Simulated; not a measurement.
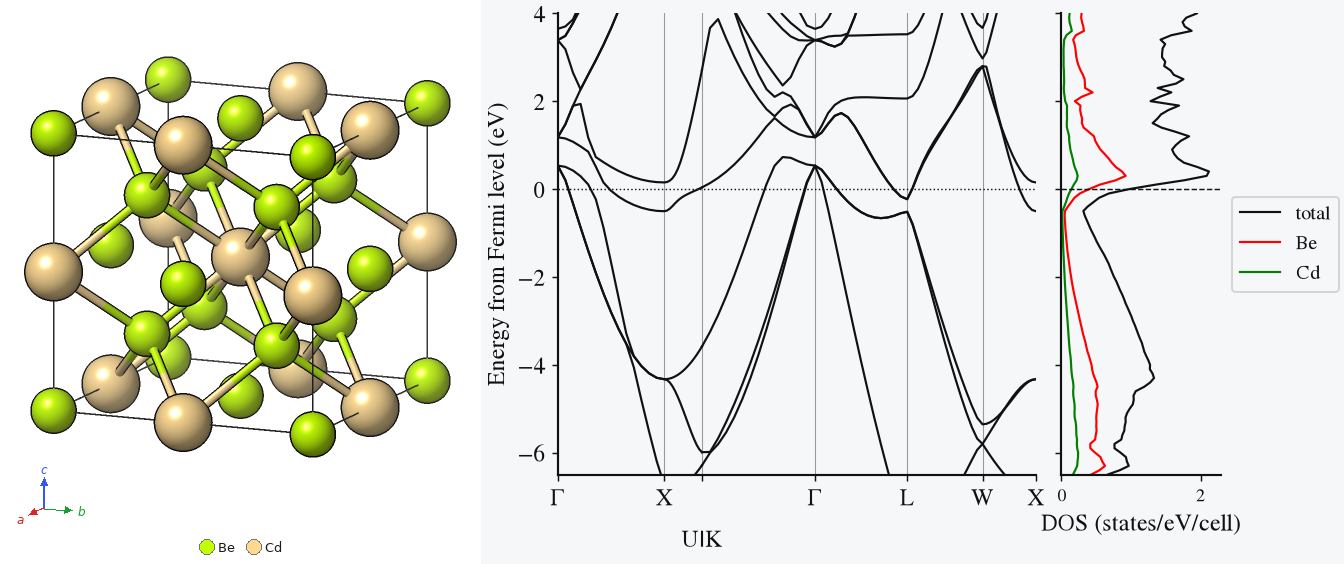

Band structure and density of states, beside the structure. Energies are counted from the Fermi level. The partial curves are projected on Löwdin-orthogonalised atomic shells; they sum to less than the total at higher energies, where shells without a projector contribute.

System: Be3Cd, space group Fm-3m (No. 225), 4 atoms in the cell.

```cif
data_structure
_symmetry_space_group_name_H-M 'P 1'
_symmetry_Int_Tables_number 1
_cell_length_a 4.0334
_cell_length_b 4.0334
_cell_length_c 4.0334
_cell_angle_alpha 60.000
_cell_angle_beta 60.000
_cell_angle_gamma 60.000
_cell_volume 46.40
loop_
_atom_site_label
_atom_site_type_symbol
_atom_site_fract_x
_atom_site_fract_y
_atom_site_fract_z
_atom_site_occupancy
Be1 Be 0.75000 0.75000 0.75000 1
Be2 Be 0.25000 0.25000 0.25000 1
Be3 Be 0.00000 0.00000 0.00000 1
Cd1 Cd 0.50000 0.50000 0.50000 1
```

DFT PBE, scalar-relativistic, plane waves, PAW, no spin polarisation, 14×14×14 k mesh, 420 eV cutoff, Gaussian smearing of 0.1 eV.

### Is there a gap at the Fermi level?

A metal: 5 bands cross the Fermi level along this path.

### Which levels at W lie nearest to the Fermi level?

At W the nearest levels lie 5.36 eV below and 2.80 eV above the Fermi level.

The structure is an invented one, so it need not be a known or stable phase.

The PBE single point behind this (4 atoms in its input) took 41 s (wall time) on one thread of Arm Neoverse V1, with a peak memory of 0.37 GiB. The command was `dft run input.yaml --threads 1 --pin off --max-ram 2048MiB --backend cpu --events-out ev --progress --plain --runs-dir out`. The host was shared with other jobs. The program was a development build.
